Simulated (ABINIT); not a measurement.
# Atoms in AuSb₂

AuSb₂ in the cubic space group Fm3̄m, with a = 6.726 Å. The picture shows the structure after relaxing cell and atoms with LDA in ABINIT.

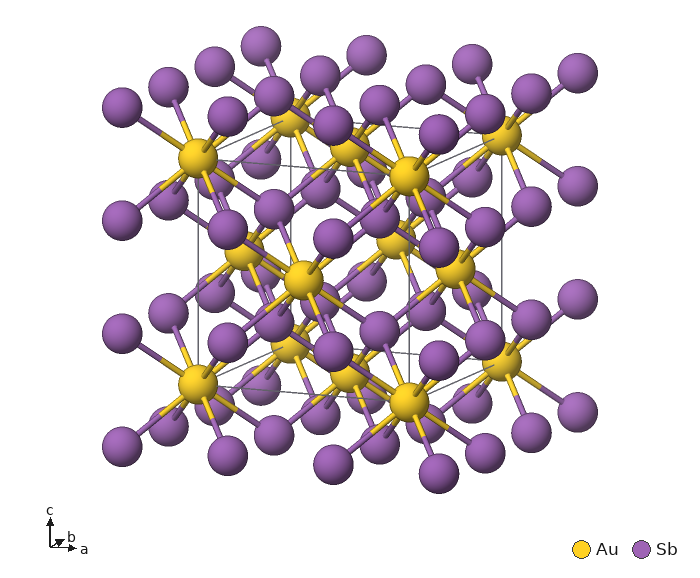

The frame is the conventional cell. Atoms beyond the cell are drawn where they complete the neighbours of those inside.

Each Au has eight Sb neighbours, 2.91 Å away, at the corners of a regular cube. The AuSb₈ cubes share edges with one another. Each Sb is bound to four Au. The bonds link all atoms into one three-dimensional net.

The conventional cell holds 4 formula units in 304.3 Å³, which makes a density of 9.61 g/cm³.

Measured cost: 8 min on 4 MPI ranks of Arm Neoverse N1, shared host (ABINIT, relax cell and atoms, LDA, Sb2Au, 3 atoms, k-mesh 6×6×6, cutoff 42 Ha).
